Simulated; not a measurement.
SrO: single-point calculation (part 1 of 2)

SrO (slab, 24 atoms in the cell), computed with DFT PBE+D3(BJ), scalar-relativistic, plane waves, PAW, no spin polarisation.

The structure derives from an entry of the Crystallography Open Database. It belongs to a series of runs on one base structure; here: the slab at its places in the relaxed adsorbed structure. Figures and captions count atoms from 1; the log counts them from 0 in places.

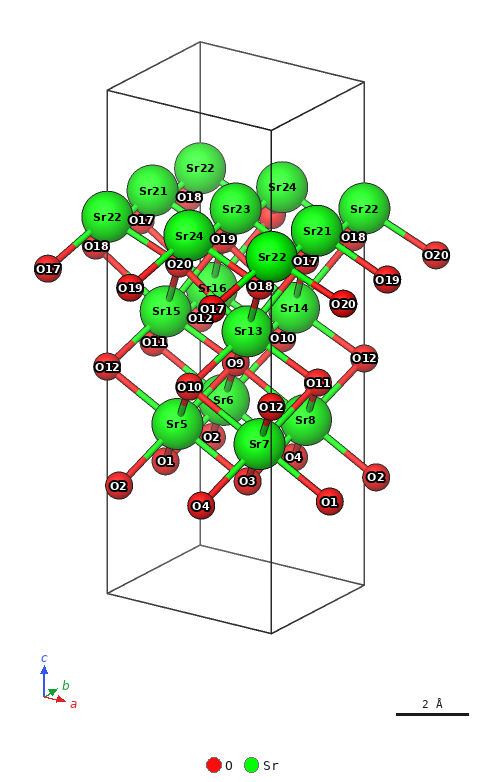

**Figure 1.** The structure (ball-and-stick view of the cell of the calculation, with the vacuum cut short, seen slightly off an axis; bonded neighbours outside the cell are drawn too; atoms are numbered from 1 in the order of the input).

## Input
```yaml
crystal:
  lattice:
    - [7.2816361937, 0.0, 0.0]
    - [-3.6408180969, 6.3060819249, 0.0]
    - [0.0, 0.0, 26.9978888197]
  atoms:
    - { symbol: O, position: [0.1666666667, 0.3333333333, 0.2963194661] }
    - { symbol: O, position: [0.1666666667, 0.8333333333, 0.2963194661] }
    - { symbol: O, position: [0.6666666667, 0.3333333333, 0.2963194661] }
    - { symbol: O, position: [0.6666666667, 0.8333333333, 0.2963194661] }
    - { symbol: Sr, position: [0.3333333333, 0.1666666667, 0.3513740584] }
    - { symbol: Sr, position: [0.3333333333, 0.6666666667, 0.3513740584] }
    - { symbol: Sr, position: [0.8333333333, 0.1666666667, 0.3513740584] }
    - { symbol: Sr, position: [0.8333333333, 0.6666666667, 0.3513740584] }
    - { symbol: O, position: [0.5, 0.5, 0.4064286508] }
    - { symbol: O, position: [0.5, 0.0, 0.4064286508] }
    - { symbol: O, position: [0.0, 0.5, 0.4064286508] }
    - { symbol: O, position: [0.0, 0.0, 0.4064286508] }
    - { symbol: Sr, position: [0.6659189938, 0.3336987267, 0.4549798658] }
    - { symbol: Sr, position: [0.6666422518, 0.8325323865, 0.4544227524] }
    - { symbol: Sr, position: [0.1671186686, 0.3342726207, 0.4548286989] }
    - { symbol: Sr, position: [0.1665665723, 0.8325598449, 0.4540800843] }
    - { symbol: O, position: [0.8279545153, 0.6649290254, 0.5197775771] }
    - { symbol: O, position: [0.8347759686, 0.1684381805, 0.5188380323] }
    - { symbol: O, position: [0.3308057516, 0.6623916098, 0.5211392603] }
    - { symbol: O, position: [0.3394412833, 0.1735464109, 0.5209817681] }
    - { symbol: Sr, position: [-0.005598389, 0.4985083415, 0.5668301751] }
    - { symbol: Sr, position: [0.0013459812, -0.0012880826, 0.5650206707] }
    - { symbol: Sr, position: [0.4987410437, 0.501781814, 0.5690750276] }
    - { symbol: Sr, position: [0.5015387452, -0.0024310744, 0.5663647294] }
basis:
  ecutwfc: 420
kpoints:
  mp_grid: { grid: [3, 3, 1] }
hamiltonian:
  xc: pbe
  dispersion: d3bj
scf:
  occupations: { method: gaussian, width: 0.05 }
output:
  forces: true
  eigenvalues: true
  write_density: true
  volumetric_format: npy
efield:
  axis: 3
  dipole_correction: true
  ramp_width: 0.04
```

Command:
```bash
dft run input.yaml --threads 4 --pin off --max-ram 10240MiB --backend cpu --events-out ev --progress --plain --runs-dir out
```

## Log
```
Engine: dft, x86_64-unknown-linux-gnu
Pseudopotentials: kind: paw
Pseudopotential: O, paw, valence charge 6, recommended cutoff 420 eV (normal), O.paw
Pseudopotential: Sr, paw, valence charge 10, recommended cutoff 420 eV (normal), Sr.paw
Functional definition: PBE
  parameter kappa = 0.804
  parameter beta = 0.06672455060314922
  exchange = pbe_x(kappa = kappa, mu = beta*pi^2/3)
  correlation = pbe_c(beta = beta)
Crystal: 24 atoms, lattice volume = 1239.705 Å³
Basis set: ecut = 420 eV, 24223 PW (Γ), exchange–correlation on 100×100×384 points (8 copies of the dense FFT grid, shifted against one another)
Bands: 120, of which v1, the nominal top of the filled ones, is band 96 counted from 1 (95 counted from 0)
Symmetry: 1 space group operations
Space group: P1 (ITA 1), of the structure as read, at distance tolerance 1.1e-4 Å
k-points: 5 of 9 (time reversal used)
Non-local potential: O, projectors of the file, l = 0: 2, l = 1: 2, l = 2: 1
Non-local potential: Sr, projectors of the file, l = 0: 3, l = 1: 2, l = 2: 2
PAW form: soft (Blöchl's): semilocal exchange-correlation on the pseudo side does not see the compensation charge
PAW one-centre angular grid: O, 110 points (default); XC on 64 Gauss nodes
PAW one-centre angular grid: Sr, 110 points (default); XC on 64 Gauss nodes
Initial density: superposition of atomic densities (neutral atoms: chi_scale 0, normalization atom), corrected by the library's trained network
Initial wavefunctions: pseudopotential atomic-orbital guess
Functional: x = pbe(κ = 0.804, μ = 0.2195149727645171), c = pbe(β = 0.06672455060314922)
SCF iter   1: F=—  HF=-49360.994152 eV  |F-HF|=—  |Δ(HF+E_count)|=         —  Δρ=2.51e-2  dr2=8.65e1  ethr=1.77e-3  p=1.053 e·Å  D=1.54e-1 V/Å  ΔV_dip=-4.15 eV  dr2_dipole=4.15e1  V_vac-E_F(+/−)=4.65/8.80 eV  ⟨swp⟩=13.0  Hψ=4098  notcnv=0  defer=36
efield: sawtooth ramp at fractional position 0.9127 (placed from the atoms, in the widest stretch of the axis that holds none; the zero of the levels goes with the place), width 0.0400; the density the first Hamiltonian is built on has a dipole p = 1.053 e·Å; the dipole correction subtracts the counter field D = 1.54e-1 V/Å, which shifts the + side's vacuum level by -4.15 eV against the − side's; the planar-averaged density in the ramp window peaks in size at 1.5e-6 e/Å³
preconditioner: auto → LDOS  [insulator: Δε(μ)=0.329 eV  Ē_g=13.496 eV  σ=0.050 eV  W_gap=0.81  n_scr=166 (ndim 8)  ℏωp=13.7 eV  f_vac=0.588  D(μ)=11.21/eV (n_scr^D=52)  ε∞_Penn≈2.0  β→1.0]
SCF iter   2: F=—  HF=-53408.620872 eV  |F-HF|=—  |Δ(HF+E_count)|=    4.05e3  Δρ=4.80e-1  dr2=1.20e5  ethr=1.77e-3  p=17.861 e·Å  D=2.61e0 V/Å  ΔV_dip=-70.39 eV  dr2_dipole=1.06e5  V_vac-E_F(+/−)=-14.89/55.50 eV  ⟨swp⟩=45.6  Hψ=23023  notcnv=1  defer=119  recentre
SCF iter   3: F=—  HF=-49359.111783 eV  |F-HF|=—  |Δ(HF+E_count)|=    4.05e3  Δρ=1.62e-2  dr2=1.72e1  ethr=1.77e-3  p=1.361 e·Å  D=1.99e-1 V/Å  ΔV_dip=-5.36 eV  dr2_dipole=7.43e0  V_vac-E_F(+/−)=3.37/8.72 eV  ⟨swp⟩=20.8  Hψ=12315  notcnv=0  defer=80
SCF iter   4: F=—  HF=-49359.023437 eV  |F-HF|=—  |Δ(HF+E_count)|=   8.83e-2  Δρ=6.32e-3  dr2=1.12e1  ethr=1.77e-3  p=1.206 e·Å  D=1.76e-1 V/Å  ΔV_dip=-4.75 eV  dr2_dipole=5.79e0  V_vac-E_F(+/−)=4.06/8.81 eV  ⟨swp⟩=6.6  Hψ=905  notcnv=0  defer=71
SCF iter   5: F=—  HF=-49359.141228 eV  |F-HF|=—  |Δ(HF+E_count)|=   1.18e-1  Δρ=1.54e-2  dr2=2.00e1  ethr=1.77e-3  p=1.184 e·Å  D=1.73e-1 V/Å  ΔV_dip=-4.67 eV  dr2_dipole=8.38e0  V_vac-E_F(+/−)=4.20/8.87 eV  ⟨swp⟩=1.4  Hψ=692  notcnv=0  defer=71
SCF iter   6: F=—  HF=-49359.111916 eV  |F-HF|=—  |Δ(HF+E_count)|=   2.93e-2  Δρ=1.31e-2  dr2=1.95e1  ethr=1.77e-3  p=1.068 e·Å  D=1.56e-1 V/Å  ΔV_dip=-4.21 eV  dr2_dipole=8.01e0  V_vac-E_F(+/−)=4.77/9.00 eV  ⟨swp⟩=1.6  Hψ=524  notcnv=0  defer=72
SCF iter   7: F=—  HF=-49358.959296 eV  |F-HF|=—  |Δ(HF+E_count)|=   1.53e-1  Δρ=1.92e-3  dr2=8.88e-2  ethr=1.77e-3  p=1.089 e·Å  D=1.59e-1 V/Å  ΔV_dip=-4.29 eV  dr2_dipole=6.59e-2  V_vac-E_F(+/−)=4.68/8.98 eV  ⟨swp⟩=1.6  Hψ=524  notcnv=0  defer=71
SCF iter   8: F=—  HF=-49358.965330 eV  |F-HF|=—  |Δ(HF+E_count)|=   6.03e-3  Δρ=8.98e-4  dr2=3.48e-2  ethr=4.63e-5  p=1.113 e·Å  D=1.62e-1 V/Å  ΔV_dip=-4.39 eV  dr2_dipole=1.34e-2  V_vac-E_F(+/−)=4.67/9.07 eV  ⟨swp⟩=4.6  Hψ=947  notcnv=0  defer=81
SCF iter   9: F=—  HF=-49358.960718 eV  |F-HF|=—  |Δ(HF+E_count)|=   4.61e-3  Δρ=2.06e-3  dr2=1.67e-1  ethr=1.81e-5  p=1.239 e·Å  D=1.81e-1 V/Å  ΔV_dip=-4.88 eV  dr2_dipole=2.44e-2  V_vac-E_F(+/−)=4.15/9.03 eV  ⟨swp⟩=4.8  Hψ=795  notcnv=0  defer=73  recentre
SCF iter  10: F=—  HF=-49358.956324 eV  |F-HF|=—  |Δ(HF+E_count)|=   4.39e-3  Δρ=1.26e-3  dr2=6.77e-2  ethr=1.81e-5  p=1.272 e·Å  D=1.86e-1 V/Å  ΔV_dip=-5.01 eV  dr2_dipole=9.05e-3  V_vac-E_F(+/−)=4.08/9.09 eV  ⟨swp⟩=3.0  Hψ=653  notcnv=0  defer=71
SCF iter  11: F=—  HF=-49358.954671 eV  |F-HF|=—  |Δ(HF+E_count)|=   1.65e-3  Δρ=1.53e-3  dr2=1.12e-2  ethr=1.81e-5  p=1.391 e·Å  D=2.03e-1 V/Å  ΔV_dip=-5.48 eV  dr2_dipole=7.69e-6  V_vac-E_F(+/−)=3.64/9.13 eV  ⟨swp⟩=4.4  Hψ=726  notcnv=0  defer=71
SCF iter  12: F=—  HF=-49358.954664 eV  |F-HF|=—  |Δ(HF+E_count)|=   7.70e-6  Δρ=4.78e-4  dr2=9.35e-3  ethr=5.82e-6  p=1.387 e·Å  D=2.02e-1 V/Å  ΔV_dip=-5.47 eV  dr2_dipole=3.78e-3  V_vac-E_F(+/−)=3.65/9.12 eV  ⟨swp⟩=2.2  Hψ=609  notcnv=0  defer=70
SCF iter  13: F=—  HF=-49358.955070 eV  |F-HF|=—  |Δ(HF+E_count)|=   4.07e-4  Δρ=3.51e-4  dr2=1.06e-2  ethr=4.87e-6  p=1.385 e·Å  D=2.02e-1 V/Å  ΔV_dip=-5.46 eV  dr2_dipole=4.95e-3  V_vac-E_F(+/−)=3.65/9.11 eV  ⟨swp⟩=2.2  Hψ=563  notcnv=0  defer=68
SCF iter  14: F=—  HF=-49358.955026 eV  |F-HF|=—  |Δ(HF+E_count)|=   4.40e-5  Δρ=2.84e-4  dr2=9.31e-3  ethr=4.87e-6  p=1.387 e·Å  D=2.03e-1 V/Å  ΔV_dip=-5.47 eV  dr2_dipole=4.47e-3  V_vac-E_F(+/−)=3.64/9.11 eV  ⟨swp⟩=1.6  Hψ=536  notcnv=0  defer=68
SCF iter  15: F=—  HF=-49358.954572 eV  |F-HF|=—  |Δ(HF+E_count)|=   4.54e-4  Δρ=1.49e-4  dr2=3.20e-3  ethr=4.85e-6  p=1.394 e·Å  D=2.03e-1 V/Å  ΔV_dip=-5.49 eV  dr2_dipole=1.54e-3  V_vac-E_F(+/−)=3.61/9.11 eV  ⟨swp⟩=1.6  Hψ=536  notcnv=0  defer=67
SCF iter  16: F=—  HF=-49358.954544 eV  |F-HF|=—  |Δ(HF+E_count)|=   2.83e-5  Δρ=2.08e-4  dr2=1.65e-3  ethr=1.67e-6  p=1.395 e·Å  D=2.04e-1 V/Å  ΔV_dip=-5.50 eV  dr2_dipole=7.57e-4  V_vac-E_F(+/−)=3.61/9.11 eV  ⟨swp⟩=1.0  Hψ=533  notcnv=0  defer=67
SCF iter  17: F=—  HF=-49358.954570 eV  |F-HF|=—  |Δ(HF+E_count)|=   2.57e-5  Δρ=1.23e-4  dr2=2.44e-3  ethr=8.61e-7  p=1.394 e·Å  D=2.03e-1 V/Å  ΔV_dip=-5.49 eV  dr2_dipole=1.21e-3  V_vac-E_F(+/−)=3.61/9.11 eV  ⟨swp⟩=1.0  Hψ=533  notcnv=0  defer=67
SCF iter  18: F=—  HF=-49358.954526 eV  |F-HF|=—  |Δ(HF+E_count)|=   4.41e-5  Δρ=3.01e-4  dr2=2.17e-3  ethr=8.61e-7  p=1.400 e·Å  D=2.04e-1 V/Å  ΔV_dip=-5.52 eV  dr2_dipole=8.81e-4  V_vac-E_F(+/−)=3.59/9.11 eV  ⟨swp⟩=1.0  Hψ=533  notcnv=0  defer=67
SCF iter  19: F=—  HF=-49358.954517 eV  |F-HF|=—  |Δ(HF+E_count)|=   8.24e-6  Δρ=7.14e-5  dr2=5.25e-4  ethr=8.61e-7  p=1.399 e·Å  D=2.04e-1 V/Å  ΔV_dip=-5.51 eV  dr2_dipole=2.50e-4  V_vac-E_F(+/−)=3.60/9.11 eV  ⟨swp⟩=1.0  Hψ=626  notcnv=0  defer=67
SCF iter  20: F=—  HF=-49358.954498 eV  |F-HF|=—  |Δ(HF+E_count)|=   1.90e-5  Δρ=4.18e-5  dr2=2.00e-5  ethr=2.73e-7  p=1.398 e·Å  D=2.04e-1 V/Å  ΔV_dip=-5.51 eV  dr2_dipole=5.47e-6  V_vac-E_F(+/−)=3.60/9.11 eV  ⟨swp⟩=1.0  Hψ=533  notcnv=0  defer=67
SCF iter  21: F=—  HF=-49358.954549 eV  |F-HF|=—  |Δ(HF+E_count)|=   5.05e-5  Δρ=2.68e-5  dr2=2.02e-5  ethr=1.04e-8  p=1.397 e·Å  D=2.04e-1 V/Å  ΔV_dip=-5.51 eV  dr2_dipole=5.19e-6  V_vac-E_F(+/−)=3.60/9.11 eV  ⟨swp⟩=2.4  Hψ=718  notcnv=0  defer=67
SCF iter  22: F=—  HF=-49358.954550 eV  |F-HF|=—  |Δ(HF+E_count)|=   8.48e-7  Δρ=1.44e-5  dr2=3.95e-5  ethr=1.04e-8  p=1.397 e·Å  D=2.04e-1 V/Å  ΔV_dip=-5.51 eV  dr2_dipole=1.71e-5  V_vac-E_F(+/−)=3.60/9.11 eV  ⟨swp⟩=1.2  Hψ=534  notcnv=0  defer=67
SCF iter  23: F=—  HF=-49358.954547 eV  |F-HF|=—  |Δ(HF+E_count)|=   2.38e-6  Δρ=2.15e-5  dr2=5.74e-6  ethr=1.04e-8  p=1.397 e·Å  D=2.04e-1 V/Å  ΔV_dip=-5.51 eV  dr2_dipole=5.51e-7  V_vac-E_F(+/−)=3.60/9.11 eV  ⟨swp⟩=2.4  Hψ=667  notcnv=0  defer=67
SCF iter  24: F=—  HF=-49358.954549 eV  |F-HF|=—  |Δ(HF+E_count)|=   1.45e-6  Δρ=8.90e-6  dr2=2.39e-6  ethr=2.99e-9  p=1.398 e·Å  D=2.04e-1 V/Å  ΔV_dip=-5.51 eV  dr2_dipole=6.65e-7  V_vac-E_F(+/−)=3.60/9.11 eV  ⟨swp⟩=2.0  Hψ=681  notcnv=0  defer=67
SCF iter  25: F=—  HF=-49358.954550 eV  |F-HF|=—  |Δ(HF+E_count)|=   1.39e-6  Δρ=1.31e-5  dr2=1.01e-6  ethr=1.24e-9  p=1.397 e·Å  D=2.04e-1 V/Å  ΔV_dip=-5.51 eV  dr2_dipole=8.80e-8  V_vac-E_F(+/−)=3.60/9.11 eV  ⟨swp⟩=3.2  Hψ=957  notcnv=0  defer=67
SCF iter  26: F=—  HF=-49358.954550 eV  |F-HF|=—  |Δ(HF+E_count)|=   8.42e-8  Δρ=5.87e-6  dr2=2.01e-7  ethr=5.27e-10  p=1.397 e·Å  D=2.04e-1 V/Å  ΔV_dip=-5.51 eV  dr2_dipole=6.56e-12  V_vac-E_F(+/−)=3.60/9.11 eV  ⟨swp⟩=1.2  Hψ=598  notcnv=0  defer=67
SCF iter  27: F=-49358.954551 eV  HF=-49358.954550 eV  |F-HF|=1.29e-7  |Δ(HF+E_count)|=   1.76e-7  Δρ=2.60e-6  dr2=4.72e-8  ethr=5.21e-11  p=1.397 e·Å  D=2.04e-1 V/Å  ΔV_dip=-5.51 eV  dr2_dipole=6.74e-12  V_vac-E_F(+/−)=3.60/9.11 eV  ⟨swp⟩=32.4  Hψ=5645  notcnv=0
SCF 1 converged in 27 iterations: F = -49358.954551 eV  dr2 = 4.72e-8
  greatest PAW one-centre occupation: 0.988 electrons in one spin orbital (limit 2), on the Sr atom at site 22 (counted from 0), in its partial waves of l = 0
```

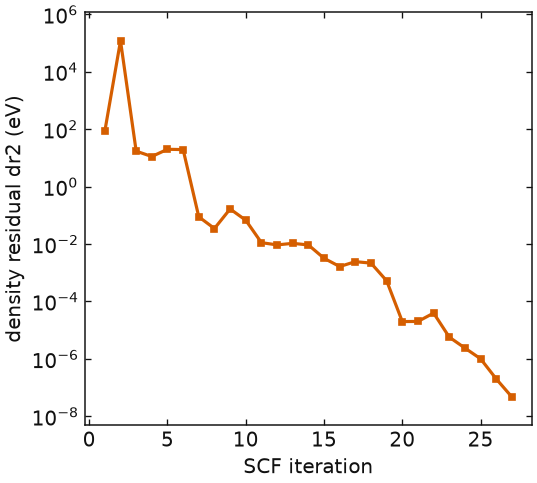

**Figure 2.** Convergence of the self-consistent field: density residual dr2 against the SCF iteration. The residual falls unevenly and jumps up by a factor of two or more 2 times on the way down.

```
SCF converged after 27 iterations
Free energy (F): -49358.954551 eV
Harris-Foulkes:  -49358.954550 eV  (|F-HF|=1.29e-7)
Internal energy: -49358.872748 eV  (E = F + TS)
E sigma→0 (E₀):  -49358.913649 eV
Entropy (-TS):   -0.081803 eV (-3.408 meV/atom)
Fermi energy:    -0.816716 eV
Dipole field:    D = 0.203970 V/Å  (p = 1.397406 e·Å, saw-weighted, corrected)
Work function:   Φ+ = 3.6010 eV   Φ− = 9.1077 eV
Levels:          The Fermi level and band energies are counted from a zero that moves with the ramp; work functions are not
--- Per-component energies (eV) ---
  E_band       = -2814.308415
  E_kinetic    = 5051.269423
  E_local      = -159382.633382  (includes V_loc(G=0)·N_el)
  E_nonlocal   = 3006.461481
  E_hartree    = 76256.195664
  E_xc         = -2976.693376
  E_vxc        = -3088.726270  (∫ρ·V_xc dr)
  E_paw        = -34225.166455  (= ΣΔE_a)
  E_vpaw       = -906.855295  (= ΣTr[D̂ρ^β])
  E_aug_tail   = 0.028343  (compensation charges beyond the density's cutoff)
  E_efield     = 0.142514  (sawtooth field / dipole correction)
  E_vefield    = -6.232135  (∫n·V_field dr)
  E_ewald      = 62915.729113
  E_disp       = -4.206074  (pairwise vdW)
  E_smearing   = -0.081803  (= −TS)
  E_closure    = -0.000000  (closes the sum)
  Σ components = -49358.954551   (vs F -49358.954551, Δ=0.00e0)
```

The PBE+D3(BJ) single point behind this (24 atoms in its input) took 58 s of wall time on 4 threads of Intel Xeon Platinum 8375C (Ice Lake), with a peak memory of 2.8 GiB. The host was shared with other jobs. The program was a development build.
